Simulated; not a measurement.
# SbNH3−: one structure at several levels

How do the functionals fare away from a minimum? The structure is a structure displaced at random from a GFN2-xTB minimum.

Program: an electronic-structure code, Gaussian basis. Level of theory: single points in def2-TZVPPD. These are calculated values, not measurements.

Cores are frozen in the correlated methods. Filled d shells of the heavier atoms are correlated. Core potentials replace the inner electrons past krypton, and spin-orbit coupling is left out.

### Step 1. Starting geometry

5 atoms, charge -1, spin multiplicity 1.

Atoms are counted from 1 here; the program's logs count them from 0.

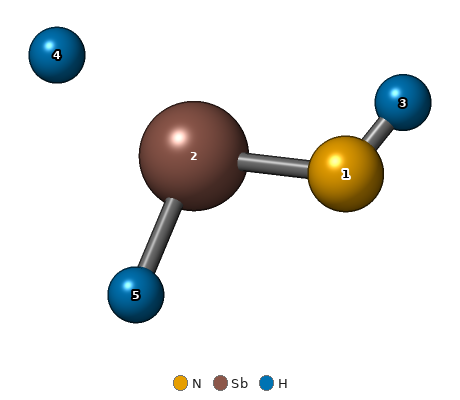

Start geometry, drawn with nitrogen amber, antimony brown, hydrogen blue; atoms are numbered from 1 in the order of the file.

Coordinates:

```
N     0.88530   -0.62930    0.63390
Sb   -0.46980    0.55000    0.40240
H     0.60920   -1.37810    1.21470
H    -1.60920    0.00090   -1.49000
H     0.47000    1.58030   -0.58360
```

### Step 2. CCSD(T)/def2-TZVPPD

Contents of run/in.yaml:

```yaml
crystal:
  periodic: [false, false, false]
  atoms:
    - {symbol: N, position_ang: [0.885300, -0.629300, 0.633900]}
    - {symbol: Sb, position_ang: [-0.469800, 0.550000, 0.402400]}
    - {symbol: H, position_ang: [0.609200, -1.378100, 1.214700]}
    - {symbol: H, position_ang: [-1.609200, 0.000900, -1.490000]}
    - {symbol: H, position_ang: [0.470000, 1.580300, -0.583600]}
basis:
  gaussian: {orbitals: "def2-TZVPPD.json"}
total_charge: -1
correlation: {method: ccsd_t}
output: {forces: true}
```

The basis file named in the input lies beside it (Basis Set Exchange, JSON).

The command line of these runs was not kept.

The log of the run (excerpt; [...] marks lines left out):

```text
Functional definition: HF
  name "HF"
  cite "Fock, Z. Phys. 61, 126 (1930) doi:10.1007/BF01340294"
  parent pbe
[...]
1001 factors; integrals over basis functions are off by at most 7.6e-4 eV
[...]
mean field -8037.68601389 eV, -295.3795128712 hartree, gradient 2.4e-6 eV, S^2 0.000000; 0 other end points of the search recorded, 0 dependent functions left out
5 core orbitals not correlated: weight in the atoms' cores, before any rotation towards them, 1.000 or more for the frozen orbitals, at most 0.000 for the correlated occupied ones
reference -8037.68601389 eV, -295.3795128712 hartree; 12, 12 occupied and 127, 127 virtual orbitals, 1001 factors
second order -16.33711882 eV of doubles, -0.00000000 eV of singles
cycle   1  -15.79292918 eV  change    5.4e-1 eV  update   1.3e-1
[...]
cycle  14  -16.40739649 eV  change   -3.8e-6 eV  update   2.8e-6
perturbative correction -0.67093168 eV, -0.0246562846 hartree
[...]
Total energy: -8054.76434206 eV, -296.0071298553 hartree
Atom 0 at     0.885300    -0.629300     0.633900 Å, force     3.845168    -2.097733    -0.220525 eV/Å
Atom 1 at    -0.469800     0.550000     0.402400 Å, force    -4.067850     2.599281    -1.702324 eV/Å
Atom 2 at     0.609200    -1.378100     1.214700 Å, force    -0.385080    -1.161725     0.986913 eV/Å
Atom 3 at    -1.609200     0.000900    -1.490000 Å, force     0.651110     0.345621     1.085851 eV/Å
Atom 4 at     0.470000     1.580300    -0.583600 Å, force    -0.043347     0.314556    -0.149915 eV/Å
Dipole moment:    -0.195686     0.319167     0.654660 e Å
```

It took 69 s on 4 threads, shared host; peak memory 1.8 GiB.

### Step 3. PBE0-D4/def2-TZVPPD

run/in.yaml, as its differences from that of step 2:

```diff
@@ -11,3 +11,3 @@
 total_charge: -1
-correlation: {method: ccsd_t}
-output: {forces: true}
+hamiltonian: {xc: pbe0, dispersion: d4}
+output: {forces: true, orbitals: {seedname: orbitals}}
```

The log of the run (excerpt; [...] marks lines left out):

```text
Functional definition: PBE0
  name "PBE0"
  cite "Adamo & Barone, J. Chem. Phys. 110, 6158 (1999) doi:10.1063/1.478522"
  cite "Perdew, Burke & Ernzerhof, Phys. Rev. Lett. 77, 3865 (1996) doi:10.1103/PhysRevLett.77.3865"
[... 1 set-up line as earlier in the session ...]
[...]
839 factors; their error is unknown
[...]
mean field -8073.84005513 eV, -296.7081493806 hartree, gradient 1.5e-5 eV, S^2 0.000000; 0 other end points of the search recorded, 0 dependent functions left out
[...]
reference -8073.84008558 eV, -296.7081504997 hartree; 17, 17 occupied and 127, 127 virtual orbitals, 839 factors
Total energy: -8073.94301409 eV, -296.7119330525 hartree
Atom 0 at     0.885300    -0.629300     0.633900 Å, force     3.523024    -1.963809    -0.177464 eV/Å
Atom 1 at    -0.469800     0.550000     0.402400 Å, force    -3.883333     2.282742    -1.577782 eV/Å
Atom 2 at     0.609200    -1.378100     1.214700 Å, force    -0.336511    -1.084673     0.909497 eV/Å
Atom 3 at    -1.609200     0.000900    -1.490000 Å, force     0.652907     0.340163     1.092885 eV/Å
Atom 4 at     0.470000     1.580300    -0.583600 Å, force     0.043913     0.425577    -0.247136 eV/Å
Dipole moment:    -0.178359     0.317280     0.673881 e Å
```

Wall time 1.1 s (4 threads, shared host); peak memory 0.25 GiB.

### Step 4. wB97M-V/def2-TZVPPD

run/in.yaml, as its differences from that of step 3:

```diff
@@ -11,3 +11,3 @@
 total_charge: -1
-hamiltonian: {xc: pbe0, dispersion: d4}
-output: {forces: true, orbitals: {seedname: orbitals}}
+hamiltonian: {xc: {name: wB97M-V}}
+output: {forces: true}
```

The log in run was not kept; the run's report gives a total energy of -8073.609209 eV.

Wall time 3.5 s (4 threads, shared host); peak memory 0.31 GiB.

### Step 5. r2SCAN-D4/def2-TZVPPD

run/in.yaml, as its differences from that of step 4:

```diff
@@ -11,3 +11,3 @@
 total_charge: -1
-hamiltonian: {xc: {name: wB97M-V}}
+hamiltonian: {xc: r2scan, dispersion: d4}
 output: {forces: true}
```

The log in run was not kept; the run's report gives a total energy of -8077.297310 eV.

It took 1.8 s on 4 threads, shared host; peak memory 0.16 GiB.

### Step 6. PBE-D4/def2-TZVPPD

run/in.yaml, as its differences from that of step 5:

```diff
@@ -11,3 +11,3 @@
 total_charge: -1
-hamiltonian: {xc: r2scan, dispersion: d4}
+hamiltonian: {xc: pbe, dispersion: d4}
 output: {forces: true}
```

The log of the run (excerpt; [...] marks lines left out):

```text
Functional definition: PBE
  name "PBE"
[... 2 set-up lines as earlier in the session ...]
[...]
769 factors; their error is unknown
[...]
mean field -8073.68478282 eV, -296.7024432285 hartree, gradient 4.1e-6 eV, S^2 0.000000; 0 other end points of the search recorded, 0 dependent functions left out
[...]
reference -8073.68482325 eV, -296.7024447145 hartree; 17, 17 occupied and 127, 127 virtual orbitals, 769 factors
Total energy: -8073.80823751 eV, -296.7069801048 hartree
Atom 0 at     0.885300    -0.629300     0.633900 Å, force     4.152613    -2.076063    -0.325938 eV/Å
Atom 1 at    -0.469800     0.550000     0.402400 Å, force    -4.432112     2.633313    -1.303107 eV/Å
Atom 2 at     0.609200    -1.378100     1.214700 Å, force    -0.448401    -1.389686     1.131129 eV/Å
Atom 3 at    -1.609200     0.000900    -1.490000 Å, force     0.537170     0.288884     0.891813 eV/Å
Atom 4 at     0.470000     1.580300    -0.583600 Å, force     0.190729     0.543552    -0.393897 eV/Å
Dipole moment:    -0.152648     0.283495     0.666370 e Å
```

Wall time 0.85 s (4 threads, shared host); peak memory 0.14 GiB.

### Step 7. BHLYP-D4/def2-TZVPPD

run/in.yaml, as its differences from that of step 6:

```diff
@@ -11,3 +11,3 @@
 total_charge: -1
-hamiltonian: {xc: pbe, dispersion: d4}
+hamiltonian: {xc: {name: BHLYP}, dispersion: d4}
 output: {forces: true}
```

The log in run was not kept; the run's report gives a total energy of -8072.674635 eV.

Run time: 1.1 s. Hardware: 4 threads, shared host; peak memory 0.25 GiB.

### Step 8. r2SCANh-D4/def2-TZVPPD

run/in.yaml, as its differences from that of step 7:

```diff
@@ -11,3 +11,3 @@
 total_charge: -1
-hamiltonian: {xc: {name: BHLYP}, dispersion: d4}
+hamiltonian: {xc: {name: r2SCANh}, dispersion: d4}
 output: {forces: true}
```

The log of the run (excerpt; [...] marks lines left out):

```text
Functional definition: r2SCANh
  name "r2SCANh"
  cite "Bursch, Neugebauer, Ehlert & Grimme, J. Chem. Phys. 156, 134105 (2022) doi:10.1063/5.0086040"
  cite "Furness, Kaplan, Ning, Perdew & Sun, J. Phys. Chem. Lett. 11, 8208 (2020) doi:10.1021/acs.jpclett.0c02405"
  cite "Furness, Kaplan, Ning, Perdew & Sun, J. Phys. Chem. Lett. 11, 9248 (2020) doi:10.1021/acs.jpclett.0c03077"
  parent r2scan
[...]
784 factors; their error is unknown
[...]
mean field -8076.76183619 eV, -296.8155228542 hartree, gradient 6.9e-5 eV, S^2 0.000000; 0 other end points of the search recorded, 0 dependent functions left out
[...]
reference -8076.76184761 eV, -296.8155232740 hartree; 17, 17 occupied and 127, 127 virtual orbitals, 784 factors
Total energy: -8076.79166073 eV, -296.8166188858 hartree
Atom 0 at     0.885300    -0.629300     0.633900 Å, force     3.593674    -2.038138    -0.166189 eV/Å
Atom 1 at    -0.469800     0.550000     0.402400 Å, force    -3.931612     2.364440    -1.546881 eV/Å
Atom 2 at     0.609200    -1.378100     1.214700 Å, force    -0.338886    -1.052240     0.889149 eV/Å
Atom 3 at    -1.609200     0.000900    -1.490000 Å, force     0.643152     0.330927     1.059133 eV/Å
Atom 4 at     0.470000     1.580300    -0.583600 Å, force     0.033673     0.395010    -0.235213 eV/Å
Dipole moment:    -0.169138     0.306793     0.674508 e Å
```

It took 2 s on 4 threads, shared host; peak memory 0.25 GiB.

### Step 9. Side by side

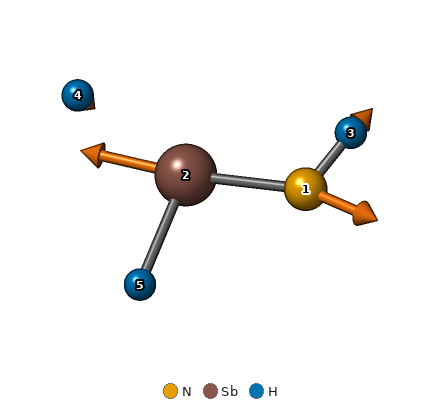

Forces at CCSD(T); the longest arrow is 5.12 eV/Å.

```tsv
method	RMS force component (eV/Å)	RMS error against CCSD(T) (eV/Å)	angle to CCSD(T) forces (°)
CCSD(T)	1.821	reference	reference
PBE0-D4	1.697	0.145	2.4
wB97M-V	1.661	0.180	2.7
r2SCAN-D4	1.782	0.095	2.7
PBE-D4	1.915	0.216	6.0
BHLYP-D4	1.607	0.295	6.8
r2SCANh-D4	1.721	0.119	2.0
```

What each level took, beside its miss in the forces (shared host):

```tsv
method	time	RMS force error (eV/Å)
CCSD(T)	69 s	0
PBE0-D4	1.1 s	0.145
wB97M-V	3.5 s	0.180
r2SCAN-D4	1.8 s	0.095
PBE-D4	0.85 s	0.216
BHLYP-D4	1.1 s	0.295
r2SCANh-D4	2 s	0.119
```

### Step 10. Summary of results

| quantity | value |
| --- | --- |
| RMS force component | 1.607 to 1.915 eV/Å over the methods |
| RMS force error | PBE0-D4 0.145, wB97M-V 0.180, r2SCAN-D4 0.095, PBE-D4 0.216, BHLYP-D4 0.295, r2SCANh-D4 0.119 eV/Å |
| HOMO and LUMO, PBE0-D4 | -0.39 and 3.80 eV |
| T1 diagnostic | 0.019 |

On forces the order runs from r2SCAN-D4 to BHLYP-D4. Frozen-core CCSD(T) forces in triple zeta carry basis errors of their own, and this is one geometry, so small gaps rank nothing.
